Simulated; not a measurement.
# Li vacancy in LiBr: how the atoms around it move

A Li vacancy in LiBr, a crystal with space group Fm3̄m: charge state −1, in a supercell of 53 atoms. The atoms were relaxed with PBE.

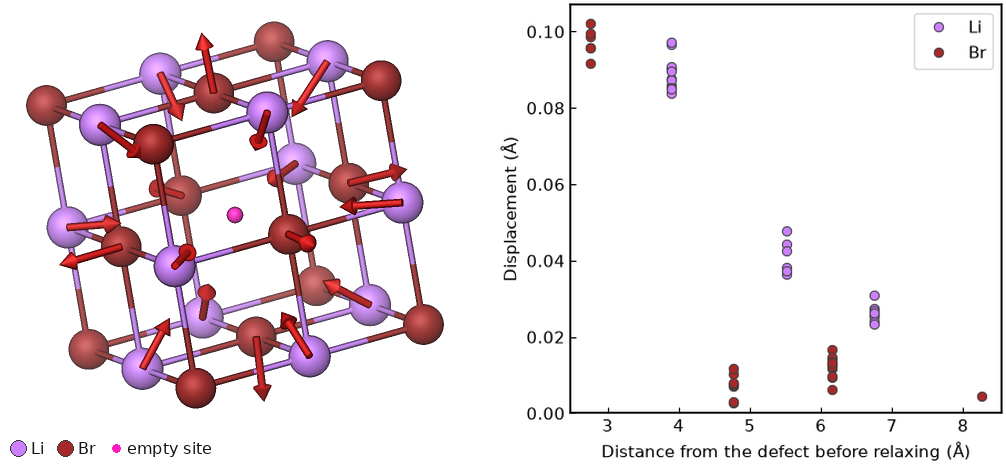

Left: the surroundings of the defect before relaxing, with arrows 15 times as long as the displacements. Right: how far each atom moves.

The nearest neighbours of the empty site are six Br. Their distance from it grows from 2.75 to 2.85 Å on average. The largest displacement is 0.10 Å; beyond 5.8 Å, half the shortest distance between a defect and its periodic image, no atom moves by more than 0.04 Å.

The run (relaxation of atoms, PBE, Li26Br27, 53 atoms, charge -1, k-mesh 1×1×1, cutoff 420 eV) took 14 s on 4 threads of Arm Neoverse V2, shared host.
